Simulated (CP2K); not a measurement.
**SO2F2 (sulfuryl fluoride) at PM3**

Aim: the vertical electron affinity of SO2F2 (sulfuryl fluoride) at PM3, from 2 runs. 

Program for the calculation: CP2K 2026.2.

7 further runs of the same task are left out: 4 that didn't finish, 3 set aside as unsound or not needed.

**Measured values to compare with.**

From NIST CCCBDB, for the gas: dipole moment 1.12 D.

The runs below are set against these values where they give the same quantity.

### 1 The system as given

The species is SO2F2 (5 atoms), meant as a singlet with charge 0. SMILES: `O=S(=O)(F)F`. The shape is that of a PBE0-D4/def2-TZVP optimisation.

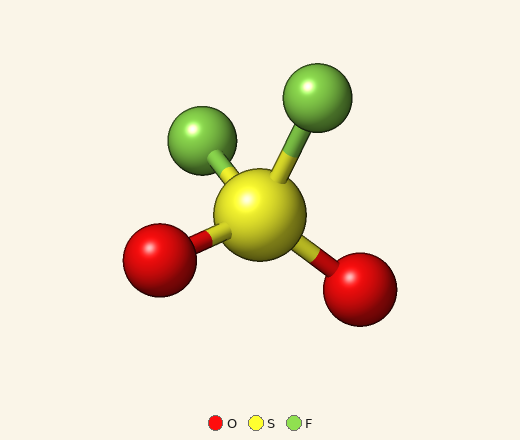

Viewed from a chosen angle; oxygen red, sulfur yellow, fluorine green.

### 2 The energy at PM3

qs.inp

```
&GLOBAL
    PROJECT_NAME qs
    RUN_TYPE ENERGY
    PRINT_LEVEL MEDIUM
&END

&FORCE_EVAL
    METHOD Quickstep
    &DFT
        &QS
            METHOD PM3
            EPS_DEFAULT 1.0E-10
            &SE
                &COULOMB
                    CUTOFF [angstrom] 50
                    RC_RANGE [angstrom] 0
                &END
                &EXCHANGE
                    CUTOFF [angstrom] 50
                    RC_RANGE [angstrom] 0
                &END
            &END
        &END
        &POISSON
            PERIODIC NONE
            POISSON_SOLVER ANALYTIC
        &END
        &SCF
            SCF_GUESS ATOMIC
            EPS_SCF 1.0E-07
            MAX_SCF 150
            ADDED_MOS 4
            &DIAGONALIZATION
                ALGORITHM STANDARD
            &END
            &MIXING
                METHOD DIRECT_P_MIXING
                ALPHA 0.4
            &END
        &END
        &PRINT
            &MOMENTS
                PERIODIC F
                REFERENCE COM
                MAX_MOMENT 1
            &END
            &MO ON
                ENERGIES T
                OCCUPATION_NUMBERS T
                NDIGITS 6
                &EACH
                    QS_SCF 0
                &END
                ADD_LAST NUMERIC
            &END
            &HIRSHFELD OFF
            &END
        &END
    &END
    &SUBSYS
        &CELL
            ABC 12.3 12.2 12.3
            PERIODIC NONE
        &END
        &COORD
            O     -0.388200    -0.151100     1.421700
            S      0.070900    -0.096900     0.095900
            O      1.129600    -0.862200    -0.418700
            F     -1.140900    -0.267600    -0.837400
            F      0.328600     1.377800    -0.261400
        &END
        &TOPOLOGY
            &CENTER_COORDINATES
            &END
        &END
    &END
&END
```

On the command line:

```
$ OMP_NUM_THREADS=1 cp2k.psmp qs.inp > qs.out
```

Standard output:

```text
CP2K| version string:                                       CP2K version 2026.2
[...]
 GLOBAL| Method name                                                        CP2K
[...]
 GLOBAL| Run type                                                         ENERGY
[...]
                             - Atoms:                                          5
[...]
                             - Spherical basis functions:                     20
[...]
 Number of electrons:                                                         32
[...]
     1 P_Mix/Diag. 0.40E+00    0.0     0.81122079       -56.6736443522 -5.67E+01
[...]
    20 DIIS/Diag.  0.13E-07    0.0     0.00000005       -60.8140858600 -4.97E-14
  *** SCF run converged in    20 steps ***
  Core-core repulsion energy [eV]:                           2525.95503453265019
  Core Hamiltonian energy [eV]:                             -2850.50328469007536
  Two-electron integral energy [eV]:                        -2660.57436812972992
  Electronic energy [eV]:                                   -4180.79046875493987
  Total energy [eV]:                                        -1654.83543422229036
  Atomic reference energy [eV]:                              1646.85560748125636
  Heat of formation [kcal/mol]:                              -184.01919083168707
[...]
 SE_DIPOLE| Moment [Debye]          0.81615515      -1.11534909       1.10458238
 SE_DIPOLE| Derivative [a.u.]       0.00000000       0.00000000       0.00000000
 ENERGY| Total FORCE_EVAL ( QS ) energy [hartree]            -60.814085860009477
[...]
```

It took 0.28 s on 1 thread of Arm Neoverse V1, shared host.

### 3 The doublet anion

run.inp

```
&GLOBAL
  PROJECT_NAME run
  RUN_TYPE ENERGY
  PRINT_LEVEL MEDIUM
&END GLOBAL

&FORCE_EVAL
  METHOD QS
  &DFT
    CHARGE -1
    MULTIPLICITY 2
    LSD T
    ! Quickstep
    &QS
      METHOD PM3
      EPS_DEFAULT 1.0E-10
      &SE
        &COULOMB
          CUTOFF [angstrom] 50
          RC_RANGE [angstrom] 0
        &END COULOMB
        &EXCHANGE
          CUTOFF [angstrom] 50
          RC_RANGE [angstrom] 0
        &END EXCHANGE
      &END SE
    &END QS
    &POISSON
      PERIODIC NONE
      POISSON_SOLVER ANALYTIC
    &END POISSON
    ! SCF settings
    &SCF
      SCF_GUESS ATOMIC
      EPS_SCF 1.0E-07
      MAX_SCF 150
      ADDED_MOS 4
      &DIAGONALIZATION
        ALGORITHM STANDARD
      &END DIAGONALIZATION
      &MIXING
        METHOD DIRECT_P_MIXING
        ALPHA 0.4
      &END MIXING
    &END SCF
    ! extra output
    &PRINT
      &MOMENTS
        PERIODIC F
        REFERENCE COM
        MAX_MOMENT 1
      &END MOMENTS
      &MO ON
        ENERGIES T
        OCCUPATION_NUMBERS T
        NDIGITS 6
        &EACH
          QS_SCF 0
        &END EACH
        ADD_LAST NUMERIC
      &END MO
      &HIRSHFELD OFF
      &END HIRSHFELD
    &END PRINT
  &END DFT
  ! atoms, cell and kinds
  &SUBSYS
    ! box in angstrom
    &CELL
      ABC [angstrom] 12.3 12.2 12.3
      PERIODIC NONE
    &END CELL
    &COORD
      O     -0.388200    -0.151100     1.421700
      S      0.070900    -0.096900     0.095900
      O      1.129600    -0.862200    -0.418700
      F     -1.140900    -0.267600    -0.837400
      F      0.328600     1.377800    -0.261400
    &END COORD
    &TOPOLOGY
      &CENTER_COORDINATES
      &END CENTER_COORDINATES
    &END TOPOLOGY
  &END SUBSYS
&END FORCE_EVAL
```

On the command line:

```
$ OMP_NUM_THREADS=1 cp2k.psmp -i run.inp -o run.out
```

Standard output:

```text
CP2K| version string:                                       CP2K version 2026.2
[...]
 GLOBAL| Method name                                                        CP2K
[...]
 GLOBAL| Run type                                                         ENERGY
[...]
 *** WARNING in qs_environment.F:2210 :: More added MOs requested than     ***
 *** available. The full set of unoccupied MOs will be used. Use           ***
 *** 'ADDED_MOS -1' to always use all available MOs and to get rid of this ***
[...]
                             - Atoms:                                          5
[...]
                             - Spherical basis functions:                     20
[...]
 Number of electrons:                                                         17
[...]
     1 P_Mix/Diag. 0.40E+00    0.0     0.42362900       -57.1260726538 -5.71E+01
[...]
    18 DIIS/Diag.  0.11E-06    0.0     0.00000006       -60.8385627378 -7.67E-13
  *** SCF run converged in    18 steps ***
  Core-core repulsion energy [eV]:                           2525.95503453265019
  Core Hamiltonian energy [eV]:                             -2909.64654278738317
  Two-electron integral energy [eV]:                        -2543.61995136741461
  Electronic energy [eV]:                                   -4181.45651847109093
  Total energy [eV]:                                        -1655.50148393844051
  Atomic reference energy [eV]:                              1646.85560748125636
  Heat of formation [kcal/mol]:                              -199.37866338631625
[...]
 SE_DIPOLE| Moment [Debye]          0.51336719      -0.70120191       0.69462176
 SE_DIPOLE| Derivative [a.u.]       0.00000000       0.00000000       0.00000000
 ENERGY| Total FORCE_EVAL ( QS ) energy [hartree]            -60.838562737762594
[...]
```

Wall time 0.28 s (1 thread of Arm Neoverse V1, shared host).

### 4 Outcome

At PM3:

| quantity | value |
| --- | --- |
| singlet SO2F2: total energy | -60.81409 Eh |
| singlet SO2F2: dipole moment | 1.77 D |
| singlet SO2F2: HOMO energy | -13.04 eV |
| singlet SO2F2: LUMO energy | -0.47 eV |
| singlet SO2F2: HOMO–LUMO gap | 12.57 eV |
| singlet SO2F2: heat of formation | -184.0 kcal/mol |
| doublet anion: total energy | -60.83856 Eh |
| doublet anion: HOMO energy (highest over α and β) | -0.87 eV |
| doublet anion: LUMO energy (lowest over α and β) | 6.71 eV |
| doublet anion: heat of formation | -199.4 kcal/mol |
| vertical electron affinity (to the doublet anion) | 0.666 eV |

What this shows: At fixed nuclei the extra electron is bound by 0.67 eV (64.3 kJ/mol). A minimal valence basis can't be trusted even for the sign of an electron affinity. The measured dipole moment is 1.12 D (NIST CCCBDB); the computed value is 0.65 D (58 %) too high.
